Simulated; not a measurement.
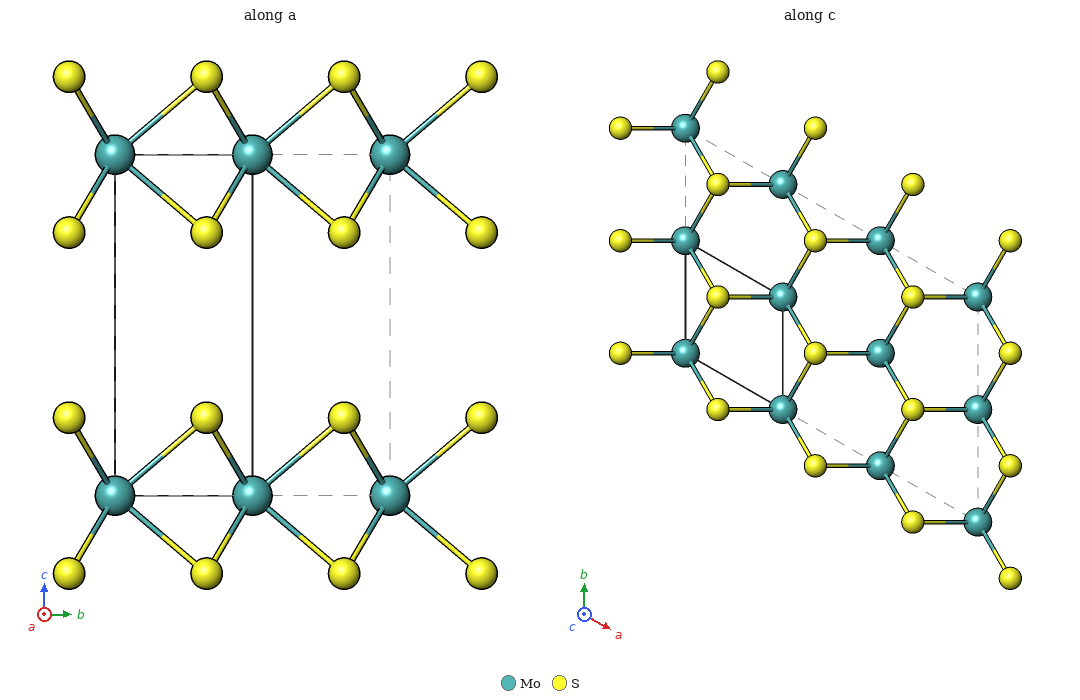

This ball-and-stick model is shown along the a axis and along the c axis. One conventional unit cell is drawn solid; the view covers 3×2×1 cells. A few atoms beyond the faces are included.

MoS$_{2}$, space group P-6m2 (No. 187), a = 3.17 Å, b = 3.17 Å, c = 6.81 Å, α = 90.00°, β = 90.00°, γ = 120.00°.

Method used: DFT, r2SCAN, plane waves, PAW. It ran with a 500 eV plane-wave basis, k-grid 9×9×4, no spin polarisation.

Is the electronic structure metallic or gapped?

Answer. A semiconductor at this level, with a gap of 1.34 eV, indirect; the smallest direct gap is 1.79 eV.

What is the mean of the ε∞ tensor's diagonal?

Answer. ε∞ averages 10.2.

Starting structure: a structure listed in the Materials Project. Earlier steps of the study may have refined or changed the cell and positions. A calculation with the program used it as input.

Cost: a run of the calculation behind this (3 atoms in its input) took 1.8 min on 2 threads of Arm Neoverse V1, with a peak memory of 1 GiB. The host was shared with other jobs. The program was a development build.
